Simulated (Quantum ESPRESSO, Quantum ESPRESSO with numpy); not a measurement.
# MgSe: polar coupling, polarons and model mobilities

Wanted: Fröhlich constants, polaron energies and a first estimate of mobilities in MgSe.

Main program and level: Quantum ESPRESSO 7.5; DFT PBEsol, scalar-relativistic, plane waves, PseudoDojo norm-conserving pseudopotentials.

The database entry behind the starting cell differs from later determinations by our own check (0.1 to 0.3 % short, probably kX units), so it need not match the best structure at ambient conditions.

## Step 1: Starting point

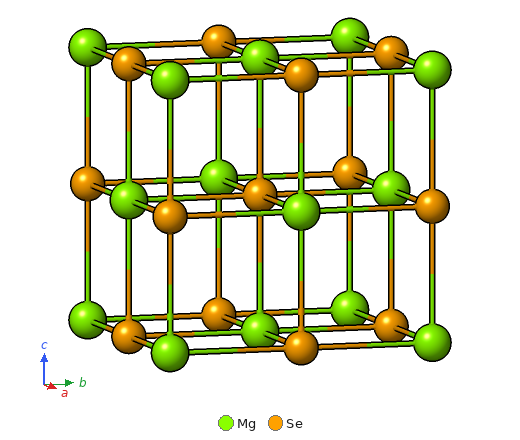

Start, viewed slightly off an axis; magnesium green, selenium orange. This picture shows the conventional cell, with its axes. Some periodic images of atoms are drawn too.

## Step 2: Ground state

The self-consistent density of the unstrained cell, on which its band runs build.

File scf.in:

```
&CONTROL
  calculation = 'scf'
  prefix      = 'x'
  outdir      = './tmp'
  pseudo_dir  = './pseudo'
  tprnfor     = .true.
  tstress     = .true.
/
&SYSTEM
  ibrav       = 0
  nat         = 2
  ntyp        = 2
  ecutwfc     = 86.0
  occupations = 'fixed'
  nbnd        = 15
/
&ELECTRONS
  conv_thr         = 1.0d-12
  mixing_beta      = 0.7
  electron_maxstep = 100
/
ATOMIC_SPECIES
 Mg     24.3050  Mg.upf
 Se     78.9710  Se.upf
CELL_PARAMETERS angstrom
     0.000000000    2.725500000    2.725500000
     2.725500000    0.000000000    2.725500000
     2.725500000    2.725500000    0.000000000
ATOMIC_POSITIONS crystal
 Mg     0.000000000   0.000000000   0.000000000
 Se     0.500000000   0.500000000   0.500000000
K_POINTS automatic
 8 8 8 0 0 0
```

Command:

```console
$ OMP_NUM_THREADS=1 mpirun -n 4 pw.x -nk 4 -in scf.in > scf.out
```

Output:

```text
Program PWSCF v.7.5

     This program is part of the open-source Quantum ESPRESSO suite
     for quantum simulation of materials; please cite
         "P. Giannozzi et al., J. Phys.:Condens. Matter 21 395502 (2009);
         "P. Giannozzi et al., J. Phys.:Condens. Matter 29 465901 (2017);
         "P. Giannozzi et al., J. Chem. Phys. 152 154105 (2020);
     in publications or presentations arising from this work. More details at

     Message from routine setup:
[...]
Total force =     0.000000     Total SCF correction =     0.000000

     Computing stress (Cartesian axis) and pressure

          total   stress  (Ry/bohr**3)                   (kbar)     P=       -0.05
  -0.00000036  -0.00000000  -0.00000000           -0.05       -0.00       -0.00
  -0.00000000  -0.00000036  -0.00000000           -0.00       -0.05       -0.00
  -0.00000000  -0.00000000  -0.00000036           -0.00       -0.00       -0.05

     Writing all to output data dir ./tmp/x.save/ :
     XML data file, charge density, pseudopotentials, collected wavefunctions

   JOB DONE.
[key lines of the parts left out:]
!    total energy              =    -361.01515143 Ry
convergence has been achieved in  11 iterations
```

Elapsed: 5.9 s, on 4 MPI ranks of Intel Xeon 6975P-C (Granite Rapids), shared host; peak memory 0.08 GiB.

This step gave:

```yaml
free_energy: -4911.8614 eV
energy_per_atom: -2455.9307 eV
volume_per_atom: 20.25 Å³
pressure: -0.005 GPa
gap_on_the_ground_state_mesh: 1.773 eV
```

At this level the gap is 1.77 eV on the k-mesh of the self-consistent run, which can miss the band edges.

## Step 3: Effective masses

The curvature is taken from levels at small steps around each extremum, in 13 directions and at two step lengths.

File bands.in:

```
&CONTROL
  verbosity = 'high'
  calculation = 'bands'
  prefix      = 'x'
  outdir      = './tmp'
  pseudo_dir  = './pseudo'
/
&SYSTEM
  nbnd = 21
  ibrav       = 0
  nat         = 2
  ntyp        = 2
  ecutwfc     = 86.0
  occupations = 'fixed'
/
&ELECTRONS
  diago_full_acc = .true.
  diago_thr_init = 1.0d-9
  conv_thr         = 1.0d-12
  mixing_beta      = 0.7
  electron_maxstep = 100
/
ATOMIC_SPECIES
 Mg     24.3050  Mg.upf
 Se     78.9710  Se.upf
CELL_PARAMETERS angstrom
     0.000000000    2.725500000    2.725500000
     2.725500000    0.000000000    2.725500000
     2.725500000    2.725500000    0.000000000
ATOMIC_POSITIONS crystal
 Mg     0.000000000   0.000000000   0.000000000
 Se     0.500000000   0.500000000   0.500000000
K_POINTS crystal
 159
   0.000000000 -0.500000000 -0.500000000 1
   0.000000000 -0.482648928 -0.482648928 1
   0.017351072 -0.500000000 -0.482648928 1
   0.017351072 -0.482648928 -0.500000000 1
   0.012269061 -0.487730939 -0.475461879 1
  -0.012269061 -0.487730939 -0.500000000 1
   0.012269061 -0.475461879 -0.487730939 1
  -0.012269061 -0.500000000 -0.487730939 1
      [... 151 more points cut here ...]
```

Command:

```console
$ OMP_NUM_THREADS=1 mpirun -n 4 pw.x -nk 4 -in bands.in > bands.out
```

Output:

```text
[banner, memory and clock lines left out]
Program PWSCF v.7.5

     Atomic positions and unit cell read from directory:
     ./tmp/x.save/

     Message from routine setup:
     using ibrav=0 with symmetry is DISCOURAGED, use correct ibrav instead

     G-vector sticks info

     bravais-lattice index     =            0
     lattice parameter (alat)  =       7.2838  a.u.
     unit-cell volume          =     273.2531 (a.u.)^3
     number of atoms/cell      =            2
     number of atomic types    =            2
     number of electrons       =        26.00
[...]
20.0752  20.0752  20.7187  24.0140  24.0140

          k =-0.7071 0.0245-0.0000 (  3692 PWs)   bands (ev):

[...]
19.8815  20.1046  20.9290  23.9082  23.9844

          k =-0.7071-0.0000 0.0245 (  3692 PWs)   bands (ev):

[...]
19.8815  20.1046  20.9290  23.9082  23.9844

     [... levels at further points cut ...]
          k = 0.0106-0.0106-0.0106 (  3695 PWs)   bands (ev):

   -67.0332 -38.3375 -38.3375 -38.3294 -38.3294 -38.3294 -33.9751 -33.9751
   -33.9751  -4.9902   7.9541   7.9793   7.9793  10.5001  15.3506  15.3655
    15.3655  17.9610  17.9610  18.8186  19.1761

     XML data file, pseudopotentials, collected wavefunctions
```

The job ended after 14 s (4 MPI ranks; peak memory 0.08 GiB).

Numbers from this step:

```yaml
gap: 1.773 eV
least_direct_gap_at_the_extrema: 2.495 eV
```

Principal masses from central differences at 0.008 and 0.03 1/Å; none where several bands meet, where no mass tensor could be fitted or where the gap at the point is too small for a parabola; 0.04 and 0.08 1/Å away from Γ, extrapolated to zero step, since the plane-wave count jumps with k. Band extrema:

```tsv
band	point	k1	k2	k3	valleys in the zone	degeneracy	E - E_VBM (eV)	direct gap there (eV)	m1 (m_e)	m2 (m_e)	m3 (m_e)	DOS mass of one valley (m_e)	conductivity mass (m_e)	non-parabolicity (1/eV)
conduction	X	0	-0.5	-0.5	3	1	1.773	3.571	0.234	0.234	0.485	0.299	0.283	-
conduction	Γ	0	0	0	1	1	2.495	2.495	0.141	0.141	0.141	0.141	0.141	-
valence	Γ	0	0	0	1	3	0	2.495	-	-	-	-	-	-
```

The refined gap is 1.773 eV, within a few meV of the value on the ground-state mesh. The valence top is threefold here, which spin–orbit coupling would split.

## Step 4: Deformation potentials

Levels of different cells share no zero. Differences between bands need none; single edges are taken against the potential at the nuclei and a deep semicore band.

This step: DFT PBEsol, scalar-relativistic, plane waves, PseudoDojo norm-conserving pseudopotentials (Quantum ESPRESSO with numpy post-processing).

This step gave:

| Property | Result |
| --- | --- |
| bulk modulus | 65 GPa |
| conduction volume potential | 0.034 eV, from the deepest semicore band |
| valence volume potential | 1.608 eV, from the deepest semicore band |
| C11 | 126.9 GPa |
| C12 | 33.9 GPa |
| C44 | 43 GPa |
| shear deformation potential b | 1.681 eV (Bir-Pikus, valence band at Γ) |
| shear deformation potential d | -5.566 eV (Bir-Pikus, valence band at Γ) |
| Ξu of the X valleys | 4.644 eV, Herring-Vogt Xi_u of that conduction valley |
| effective acoustic potentials | 3.16, 7.33 eV, electrons and holes, as the scattering model takes them: the volume part, with a shear part where a uniaxial potential or b and d were obtained; below cubic symmetry the r.m.s. over the strain directions that were run, each counted once |
| volume deformation potential of the gap | -1.573 eV, dE_gap/dlnV |
| pressure coefficient of the gap | 24.2 meV/GPa |

Central differences at +-0.01; hydro per unit volume strain; trig: xy = yz = xz; mean over a degenerate set; potential at the nuclei: smooth potential under a Gaussian of 0.2 Å, mean over atoms; neither reference gives absolute potentials. Deformation, by row:

```tsv
strain	band	point	kx (Å⁻¹)	ky (Å⁻¹)	kz (Å⁻¹)	dE/d(strain), from the electrostatic potential at the nuclei (eV)	the same from the deepest semicore band (eV)	lowest branch less the mean (eV)	highest branch less the mean (eV)
hydro	conduction	X	-1.153	0	0	-1.242	0.034	-	-
hydro	valence	Γ	0	0	0	0.331	1.608	0	0
zz	conduction	X	-1.153	0	0	-2.793	-1.513	-	-
zz	conduction	X	0	0	-1.153	1.851	3.13	-	-
zz	valence	Γ	0	0	0	0.33	1.61	-1.681	3.362
trig	conduction	X	-1.153	0	0	0.02	0.021	-	-
trig	valence	Γ	0	0	0	0.012	0.013	-19.28	9.641
```

One per cent more volume, by uniform scaling, moves the gap of 1.77 eV by -16 meV.

## Step 5: Linear response at Γ

Polar scattering is set by the two dielectric constants and the longitudinal optical modes, which linear response at the zone centre gives.

This step: DFT PBEsol, scalar-relativistic, plane waves, PseudoDojo norm-conserving pseudopotentials (Quantum ESPRESSO 7.5).

File ph.in:

```
phonons
&INPUTPH
  prefix = 'x'
  outdir = './tmp'
  fildyn = 'g.dyn'
  tr2_ph = 1.0d-16
  epsil  = .true.
/
0.000000000 0.000000000 0.000000000
```

scf.in is that of step 2.

Command:

```console
$ OMP_NUM_THREADS=1 mpirun -n 4 ph.x -nk 4 -in ph.in > ph.out
```

Output:

```text
[banner, memory and clock lines left out]
Program PHONON v.7.5

     ./tmp/x.save/

     IMPORTANT: XC functional enforced from input :
     Exchange-correlation= PBESOL
                           (   1   4  10   8   0   0   0)
     Any further DFT definition will be discarded
     Please, verify this is what you really want

     G-vector sticks info

     Reading collected, re-writing distributed wavefunctions in ./tmp/

     Number and degeneracy of irreps per q-point
       N         xq(1)         xq(2)         xq(3)   N irreps
[...]
freq (    1) =       0.469323 [THz] =      15.654946 [cm-1]
     freq (    2) =       0.469323 [THz] =      15.654946 [cm-1]
     freq (    3) =       0.469323 [THz] =      15.654946 [cm-1]
     freq (    4) =       5.707973 [THz] =     190.397500 [cm-1]
     freq (    5) =       5.707973 [THz] =     190.397500 [cm-1]
     freq (    6) =       5.707973 [THz] =     190.397500 [cm-1]
 **************************************************************************

     Mode symmetry, O_h (m-3m)  point group:

     freq (   1-   3) =         15.7  [cm-1]   --> T_1u G_15  G_4- I
     freq (   4-   6) =        190.4  [cm-1]   --> T_1u G_15  G_4- I
```

Elapsed: 1.7 min, on 4 MPI ranks; peak memory 0.32 GiB.

This step gave:

```yaml
gamma_frequencies: 15.65, 15.65, 15.65, 190.4, 190.4, 190.4 cm⁻¹ (negative: imaginary), no sum rule, no LO-TO term
gamma_symmetry: T_1u G_15 G_4- I, T_1u G_15 G_4- I, T_1u G_15 G_4- I, T_1u G_15 G_4- I, T_1u G_15 G_4- I, T_1u G_15 G_4- I
```

ε∞:

```
6.83 0.00 0.00
0.00 6.83 0.00
0.00 0.00 6.83
```

Born charge (rows field, columns displacement), before the sum rule (e), principal values of the symmetric part by kind of site:

```tsv
atom	atoms with these values	low	middle	high	mean
Mg1	1	2.44	2.44	2.44	2.44
Se2	1	-2.46	-2.46	-2.46	-2.46
```

In full for Mg1:

```
2.44 0.00 0.00
0.00 2.44 0.00
0.00 0.00 2.44
```

Normalised displacements of the dynamical-matrix file; no sum rule. The modes at Γ (shares of kinetic energy by element, %):

```tsv
mode	frequency (cm⁻¹)	symmetry	Mg %	Se %
1	15.7	T_1u G_15 G_4- I	23	77
2	15.7	T_1u G_15 G_4- I	23	77
3	15.7	T_1u G_15 G_4- I	23	77
4	190.4	T_1u G_15 G_4- I	77	23
5	190.4	T_1u G_15 G_4- I	77	23
6	190.4	T_1u G_15 G_4- I	77	23
```

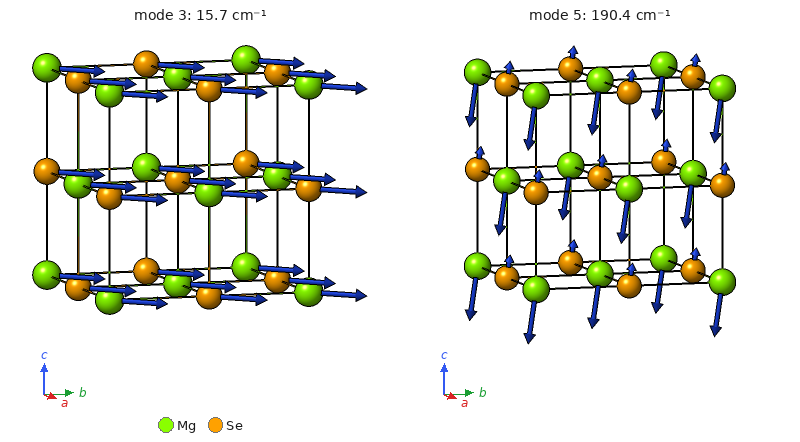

Displacement patterns of modes 3 and 5 at Γ; arrows are exaggerated. Some periodic images of atoms are drawn too.

## Step 6: dynmat.x

The dynamical matrix is diagonalised with the sum rule, and the modes' dipoles give the ionic part of the static constant.

File dynmat.in:

```
&INPUT
  fildyn = 'g.dyn'
  asr    = 'simple'
  fileig = 'dynmat.eig'
  lperm  = .true.
/
```

Command:

```console
$ dynmat.x -in dynmat.in > dynmat.out
```

Output:

```text
[banner, memory and clock lines left out]
Program DYNMAT v.7.5

     Reading Dynamical Matrix from file g.dyn
     ...Force constants read
     ...epsilon and Z* read
     A direction for q was not specified:TO-LO splitting will be absent

     Polarizability (A^3 units)
     multiply by 0.339655 for Clausius-Mossotti correction
        18.793720    0.000000   -0.000000
         0.000000   18.793720    0.000000
        -0.000000    0.000000   18.793720

     IR activities are in (D/A)^2/amu units

# mode   [cm-1]    [THz]      IR
    1     -0.00   -0.0000    0.0000
    2     -0.00   -0.0000    0.0000
    3      0.00    0.0000    0.0000
    4    188.82    5.6608    7.4435
    5    188.82    5.6608    7.4435
    6    188.82    5.6608    7.4435

Electronic dielectric permittivity tensor (relative, adimensional)
[...]
... with zone-center polar mode contributions
[...]
0.000000   17.829022   -0.000000
         0.000000   -0.000000   17.829022
```

Run time: 0.65 s. Hardware: 1 thread; peak memory 0.32 GiB.

Numbers from this step:

| Quantity | Value |
| --- | --- |
| frequencies | 0, 0, 0, 188.8, 188.8, 188.8 cm⁻¹ |

Unit eigenvectors of the mass-weighted matrix after the sum rule; no LO-TO term. The modes at Γ (shares of kinetic energy by element, %):

```tsv
mode	frequency (cm⁻¹)	symmetry	Mg %	Se %
1	0.0	T_1u G_15 G_4- I	24	76
2	0.0	T_1u G_15 G_4- I	24	76
3	0.0	T_1u G_15 G_4- I	24	76
4	188.8	T_1u G_15 G_4- I	76	24
5	188.8	T_1u G_15 G_4- I	76	24
6	188.8	T_1u G_15 G_4- I	76	24
```

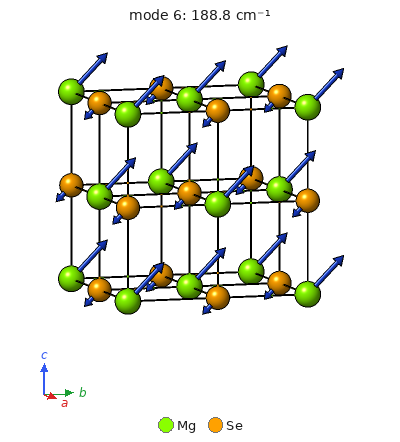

Displacement patterns of mode 6 at Γ; arrows are exaggerated. Some periodic images of atoms are drawn too.

Each mode apart, no LO-TO term. Lines of the infrared spectrum (strongest = 100):

```tsv
position (cm⁻¹)	lines merged	label	IR intensity, relative
189	3	T_1u G_15 G_4- I	100
```

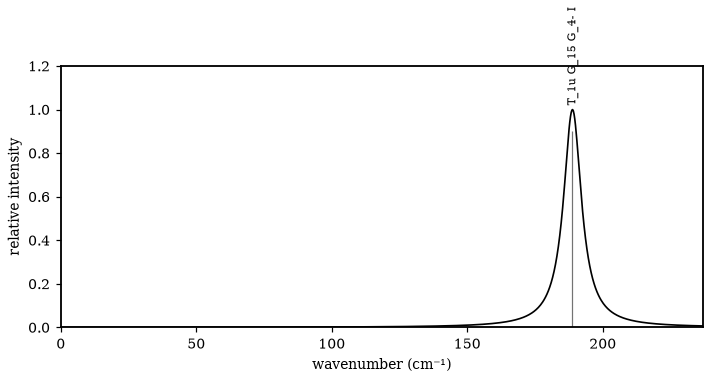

The infrared spectrum, broadened with Lorentzians of width 8 cm⁻¹; bars mark the lines.

ε₀ (ions relaxed, fixed cell):

```
17.83  0.00  0.00
 0.00 17.83  0.00
 0.00  0.00 17.83
```

## Step 7: Zone-centre modes with the field of longitudinal waves

File dynmat.in:

```
&INPUT
  fildyn = 'g.dyn'
  asr    = 'simple'
  fileig = 'dynmat.eig'
  q(1)   = 1.0
  q(2)   = 0.0
  q(3)   = 0.0
/
```

Command:

```console
$ dynmat.x -in dynmat.in > dynmat.out
```

Output:

```text
[banner, memory and clock lines left out]
Program DYNMAT v.7.5

     Reading Dynamical Matrix from file g.dyn
     ...Force constants read
     ...epsilon and Z* read

     Polarizability (A^3 units)
     multiply by 0.339655 for Clausius-Mossotti correction
        18.793720    0.000000   -0.000000
         0.000000   18.793720    0.000000
        -0.000000    0.000000   18.793720

     IR activities are in (D/A)^2/amu units

# mode   [cm-1]    [THz]      IR
    1     -0.00   -0.0000    0.0000
    2     -0.00   -0.0000    0.0000
    3      0.00    0.0000    0.0000
    4    188.82    5.6608    7.4435
    5    188.82    5.6608    7.4435
    6    305.02    9.1443    7.4435
```

Wall time 0.63 s (1 thread); peak memory 0.32 GiB.

Numbers from this step:

```yaml
frequencies: 0, 0, 0, 188.8, 188.8, 305.0 cm⁻¹
```

## Step 8: Polaron and mobility models

The masses and dielectric data now enter closed formulas: Feynman's polaron for polar coupling, and, with the potentials and the stiffness, relaxation times for acoustic, polar and impurity scattering.

This step: DFT PBEsol, scalar-relativistic, plane waves, PseudoDojo norm-conserving pseudopotentials (Quantum ESPRESSO with numpy post-processing).

This step gave:

```yaml
electron_hydrogenic_level: 12.1 meV, effective-mass donor or acceptor, conductivity mass and static constant
electron_bohr_radius: 33.3 Å
hole_hydrogenic_level: 30 meV, effective-mass donor or acceptor, conductivity mass and static constant
hole_bohr_radius: 13.5 Å
froehlich_estimate_of_the_gap_shift: -122.5 meV, zero-point, weak-coupling estimate
wannier_exciton_binding: 58.8, 8.63 meV, with eps_inf and with eps_static
```

Parabolic valleys; elastic rates added, polar scattering with in-scattering (Rode's ladder). Electrons at 300 K, model:

```tsv
n = N_ionised (cm^-3)	mobility (cm²/Vs)	|S| (uV/K)	conductivity (S/cm)	power factor (uW/cm K²)
1.00e15	179	988	0.0287	0.0281
1.00e16	178	790	0.286	0.178
1.00e17	172	594	2.76	0.974
1.00e18	152	405	24.4	3.99
1.00e19	126	226	201	10.2
1.00e20	126	86	2020	15.1
```

(Part 1 of 2 ends here.)

[Launcher and loader lines and one remark on files are left out of these logs.]

[Logs are printed without paths, hosts, clocks, repeated set-up lines and the standing remarks that a program may print on its own settings, such as how far it seeks lower states.]

[Hosts, paths, dates, database ids (printed as entryN), source tags and the programs' standing remarks are cut or masked in the printed files.]
